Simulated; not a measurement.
# Quasi-harmonic free energies of Al

Aluminum (Al), cubic, space group Fm3̄m (No. 225). Phonons at six volumes (LDA) give the vibrational free energy that is added to the static energy. Triangles mark the minima; the curves are shifted so that they don't overlap.

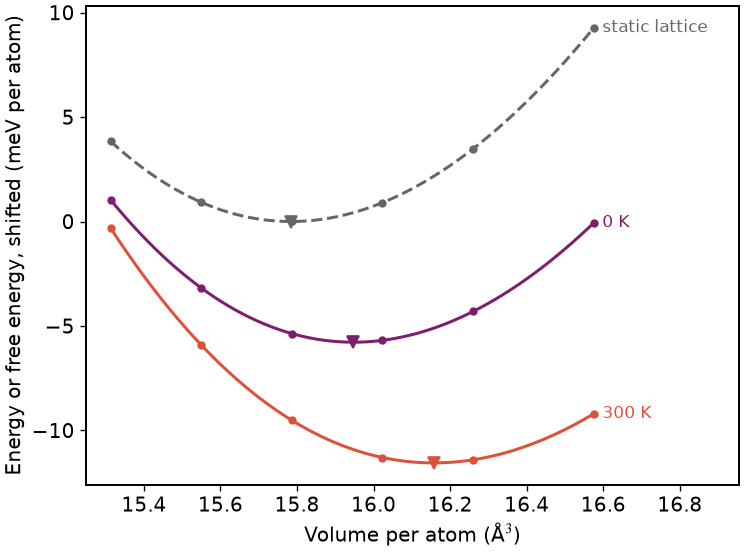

Zero-point vibrations alone move the best volume from 15.78 to 15.95 Å³ per atom, by 1.02 %. At 300 K the minimum lies at 16.16 Å³, 1.3 % above that at 0 K. Where phonons soften on expansion, a larger volume gains entropy, and with temperature that outweighs the elastic cost.

Values given without a source come from calculations.

Run time: 27 s on 8 threads of Arm Neoverse V1, shared host (DFPT phonons, LDA, Al, 1 atom, k-mesh 20×20×20, cutoff 420 eV, q-mesh 4×4×4).
